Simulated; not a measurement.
**MgCd3 (Pm-3m): relaxations under a series of pressures from a Python script**

Wanted for MgCd3 (Pm-3m): relaxations under a series of pressures.

All numbers are computed with an electronic-structure code through its Python package. Level of theory: DFT LDA, plane waves, PAW.

### 1 Starting point

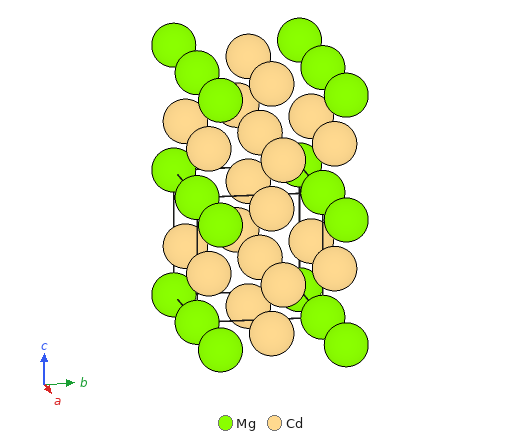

The structure that the script starts from, seen slightly off an axis (magnesium green, cadmium orange). 2×1×2 cells are drawn. Atoms on cell faces are repeated.

mgcd3.cif, read by the script:

```cif
data_MgCd3
_cell_length_a 4.394982
_cell_length_b 4.394982
_cell_length_c 4.394982
_cell_angle_alpha 90.00000
_cell_angle_beta 90.00000
_cell_angle_gamma 90.00000
_symmetry_space_group_name_H-M 'P 1'
_symmetry_Int_Tables_number 1
loop_
_symmetry_equiv_pos_as_xyz
'x, y, z'
loop_
_atom_site_label
_atom_site_type_symbol
_atom_site_fract_x
_atom_site_fract_y
_atom_site_fract_z
Mg1 Mg    0.000000    0.000000    0.000000
Cd2 Cd    0.500000    0.500000    0.000000
Cd3 Cd    0.500000    0.000000    0.500000
Cd4 Cd    0.000000    0.500000    0.500000
```

### 2 The script

Contents of compress_mgcd3.py:

```python
# -*- coding: utf-8 -*-
"""Cell of MgCd3 under pressure."""

import dft as az
from ase.io import read
import numpy as np
import pandas as pd

def edges_and_angles(cell):
    cell = np.asarray(cell)
    a, b, c = np.linalg.norm(cell, axis=1)
    cosines = cell[1] @ cell[2] / (b * c), cell[0] @ cell[2] / (a * c), cell[0] @ cell[1] / (a * b)
    return (a, b, c, *np.degrees(np.arccos(cosines)))

atoms = read("mgcd3.cif")
system = az.Crystal.from_ase(atoms)

job = (
    system.calculation()
    .functional(az.Functional.LDA)
    .kpoints(spacing=0.26)
    .occupations("fermi_dirac", width=150 * az.meV)
)

# H = F + PV, with 1 GPa A^3 = 1/160.21766 eV
rows = []
for pressure in [-2, 0, 2, 5, 10]:
    out = job.relax(cell=True, pressure=pressure).run(threads=1)
    cell = out.lattice.cell_ang
    n_atoms = len(out.lattice.sites)
    volume = abs(np.linalg.det(cell)) / n_atoms
    enthalpy = out.report["free_energy_ev"] / n_atoms + pressure * volume / 160.21766
    rows.append((pressure, volume, enthalpy, *edges_and_angles(cell)))
    print(f"{pressure} GPa done: {volume:.4f} A^3/atom")

table = pd.DataFrame(rows, columns=["P_GPa", "V_A3_atom", "H_eV_atom", "a", "b", "c", "alpha", "beta", "gamma"])
print(table.round(4).to_string(index=False))
p, v = np.array([row[0] for row in rows], float), np.array([row[1] for row in rows])
print("mean bulk modulus between rows (GPa):", np.round(-np.diff(p) / np.diff(np.log(v)), 1))
```

### 3 What the engine is handed

The engine receives this input (first run):

```yaml
crystal:
  lattice:
    - [4.394982, 0.0, 0.0]
    - [0.0, 4.394982, 0.0]
    - [0.0, 0.0, 4.394982]
  atoms:
    - { symbol: Mg, position: [0.0, 0.0, 0.0] }
    - { symbol: Cd, position: [0.5, 0.5, 0.0] }
    - { symbol: Cd, position: [0.5, 0.0, 0.5] }
    - { symbol: Cd, position: [0.0, 0.5, 0.5] }
kpoints:
  mp_grid:
    kspacing: 0.26
hamiltonian:
  xc: lda
scf:
  occupations:
    method: fermi_dirac
    width: 0.15
relax:
  cell:
    p_target: -2.0
```

### 4 Launch

On the command line:

```sh
$ python compress_mgcd3.py
```

The log of the run:

```text
DeckWarning: basis.ecutwfc = 420 eV, auto-derived from the records' recommended cutoffs: set by Mg (normal level)
-2 GPa done: 20.4861 A^3/atom
0 GPa done: 19.7723 A^3/atom
2 GPa done: 19.2019 A^3/atom
5 GPa done: 18.4836 A^3/atom
10 GPa done: 17.5750 A^3/atom
 P_GPa  V_A3_atom  H_eV_atom      a      b      c  alpha  beta  gamma
    -2    20.4861 -6564.1584 4.3435 4.3435 4.3435   90.0  90.0   90.0
     0    19.7723 -6563.9073 4.2925 4.2925 4.2925   90.0  90.0   90.0
     2    19.2019 -6563.6642 4.2508 4.2508 4.2508   90.0  90.0   90.0
     5    18.4836 -6563.3118 4.1971 4.1971 4.1971   90.0  90.0   90.0
    10    17.5750 -6562.7499 4.1272 4.1272 4.1272   90.0  90.0   90.0
mean bulk modulus between rows (GPa): [56.4 68.3 78.7 99.2]
```

(Warnings from the package without file and line.)

It took 72 s on 1 thread of Arm Neoverse V1, shared host; peak memory 0.51 GiB.

### 5 The engine's runs

One row for each of the 5 runs:

| run | pressure asked (GPa) | energy from run 2 (meV/atom) | final volume (Å³/atom) | pressure (GPa) | SCF cycles in all | CPU time (s) |
| --- | --- | --- | --- | --- | --- | --- |
| 1 | -2 | 4.66 | 20.49 | -2.01 | 24 | 12 |
| 2 | 0 | 0.00 | 19.77 | 0.00 | 31 | 15 |
| 3 | 2 | 3.38 | 19.20 | 1.96 | 32 | 15 |
| 4 | 5 | 18.72 | 18.48 | 4.99 | 30 | 14 |
| 5 | 10 | 60.42 | 17.58 | 9.95 | 32 | 15 |

Energies are free energies F = E - TS of the smeared occupations. 

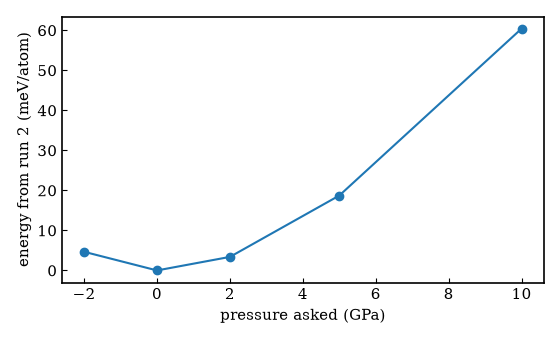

Energy against pressure asked; lines join the points.

### 6 The relaxation of run 1, step by step

Relaxation path:

| step | E - E(step 1) (eV/cell) | largest force component (eV/Å) | pressure (GPa) | volume (Å³) |
| --- | --- | --- | --- | --- |
| 1 | 0.0000 | 0.0000 | -3.67 | 84.89 |
| 2 | -0.0575 | 0.0000 | -1.79 | 81.59 |
| 3 | -0.0533 | 0.0000 | -2.02 | 81.94 |
| 4 | -0.0529 | 0.0000 | -2.01 | 81.94 |

Step 1 is the start. Step 4 repeats the geometry before it on a plane-wave basis chosen anew for that cell, so its energy need not be comparable with the rows above.

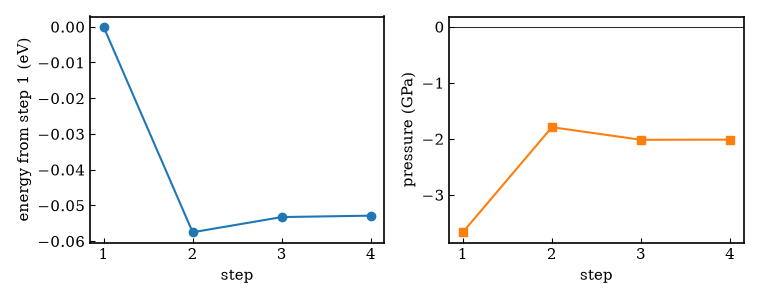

Energy and pressure along the relaxation.

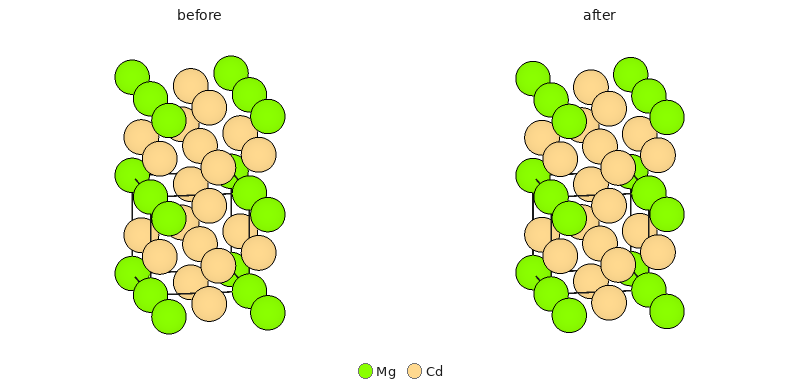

Before and after, at one scale. The change is too small to see at this scale.

«Before» is this run's own start.

|  | before | after | change |
| --- | --- | --- | --- |
| a (Å) | 4.395 | 4.343 | -1.2 % |
| b (Å) | 4.395 | 4.343 | -1.2 % |
| c (Å) | 4.395 | 4.343 | -1.2 % |
| volume (Å³/atom) | 21.22 | 20.49 | -3.5 % |
| shortest distance (Å) | 3.108 | 3.071 | -1.2 % |
| space group (0.01 Å) | Pm-3m | Pm-3m | same |

Forces and stress were held to the start's 48 operations: a distortion of lower symmetry was not tested.

Under a set pressure the enthalpy E + pV is minimised, so E itself may rise.

### 7 Path of the relaxation of run 5

Step by step:

```csv
step,energy from step 1 (eV/cell),largest force component (eV/Å),pressure (GPa),volume (Å³)
1,0.0000,0.0000,-3.67,84.89
2,0.0313,0.0000,6.04,73.07
3,0.2455,0.0000,11.84,69.16
4,0.1681,0.0000,9.96,70.30
5,0.1702,0.0000,9.95,70.30
```

Step 1 is the start. Step 5 repeats the geometry before it on a plane-wave basis chosen anew for that cell, so its energy need not be comparable with the rows above.

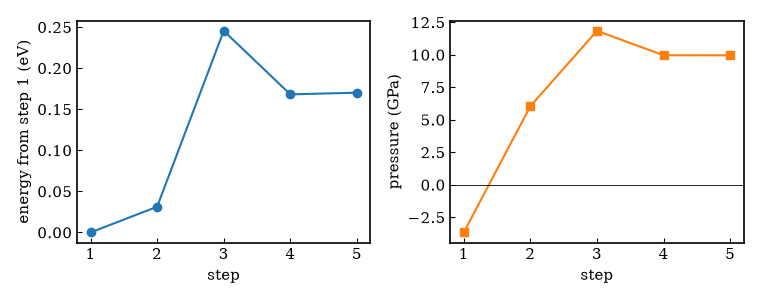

Energy and pressure along the relaxation.

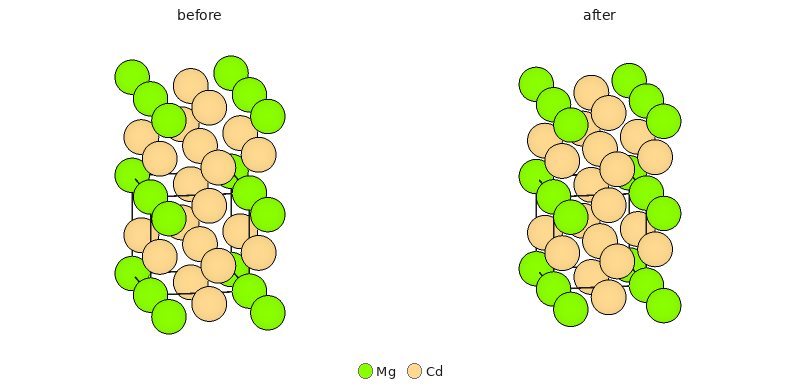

The structure before (left) and after (right) the relaxation, drawn at the same scale.

«Before» is this run's own start.

|  | before | after | change |
| --- | --- | --- | --- |
| a (Å) | 4.395 | 4.127 | -6.1 % |
| b (Å) | 4.395 | 4.127 | -6.1 % |
| c (Å) | 4.395 | 4.127 | -6.1 % |
| volume (Å³/atom) | 21.22 | 17.58 | -17.2 % |
| shortest distance (Å) | 3.108 | 2.918 | -6.1 % |
| space group (0.01 Å) | Pm-3m | Pm-3m | same |

The run keeps the 48 symmetry operations of the start, so it could not have lowered the symmetry.

Under a set pressure the enthalpy E + pV is minimised, so E itself may rise.

### 8 Outcome

```
                                   quantity             value
bulk modulus between neighbouring pressures  56.4 to 99.2 GPa
                              runs compared                 5
                            range of energy    60.42 meV/atom
```

In words: The crystal stiffens as it is compressed. The volume falls from 20.49 Å³ an atom at -2 GPa to 17.58 at 10 GPa, by 14.2 %. Between -2 and 0 GPa, -V dP/dV is about 56 GPa, a mean over that step. In run 1, over 2 moves the cell shrank by 3.5 % in volume under the -2 GPa asked, and the space group stayed Pm-3m. In run 5, the volume shrank by 17.2 % over 3 moves under the 10 GPa asked, and the space group stayed Pm-3m. Reading the output:
- At a fixed pressure a relaxation lowers the enthalpy F + PV, while F alone can rise.
- The mesh is modest for a metal, so energies can be off by several to tens of meV an atom and pressures by half a GPa or more; differences at equal mesh fare better.
- The smearing is wide enough that free energy and stress hold a thermal part of the electrons.
- This cell is a computed structure, which may not be the phase found in nature.
- Symmetry holds the cell in this phase, so another phase that may be stable under pressure is not reached.
